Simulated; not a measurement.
# Bands of TlBiSe₂ along high-symmetry lines

TlBiSe₂ (space group R3̄m, No. 166), a = 4.282 Å and c = 22.755 Å. The bands below were computed with LDA (a plane-wave cutoff of 420 eV and 6 × 6 × 6 k-points). Dots are the computed points. Zero is the top of the valence band.

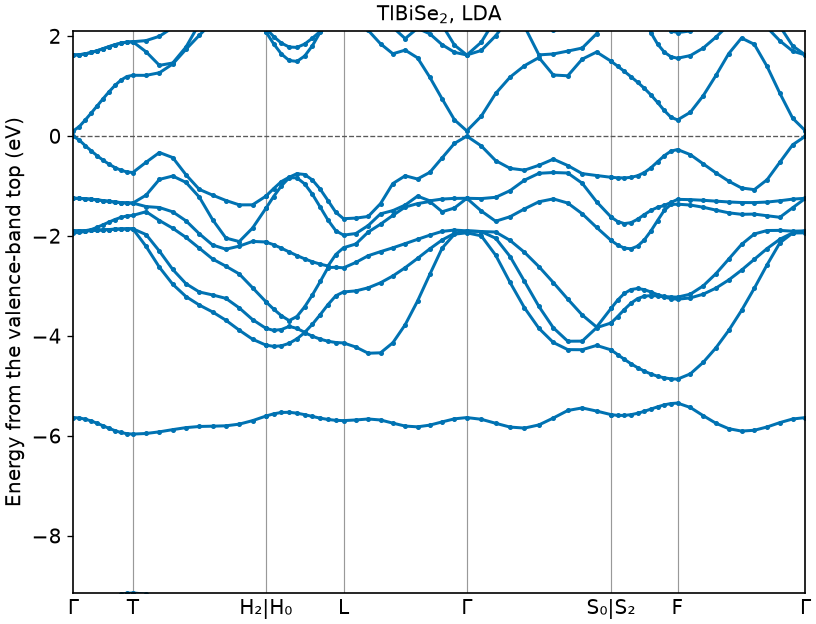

Both band edges lie at Γ on this path. The gap is 0.10 eV and direct on this path, to within 0.01 eV. The top valence bands (6 of them) reach down to −4.9 eV. A gap of 0.5 eV parts them from the next set. The run leaves out spin–orbit coupling, which for Bi and Tl splits and shifts bands noticeably.

The run (SCF and bands, LDA, TlBiSe2, 4 atoms, k-mesh 6×6×6, cutoff 420 eV) took 16 s on 1 × NVIDIA H100 80GB HBM3 (shared by up to 6 runs) with 3 threads of AMD EPYC 7R13 (Zen 3), shared host.
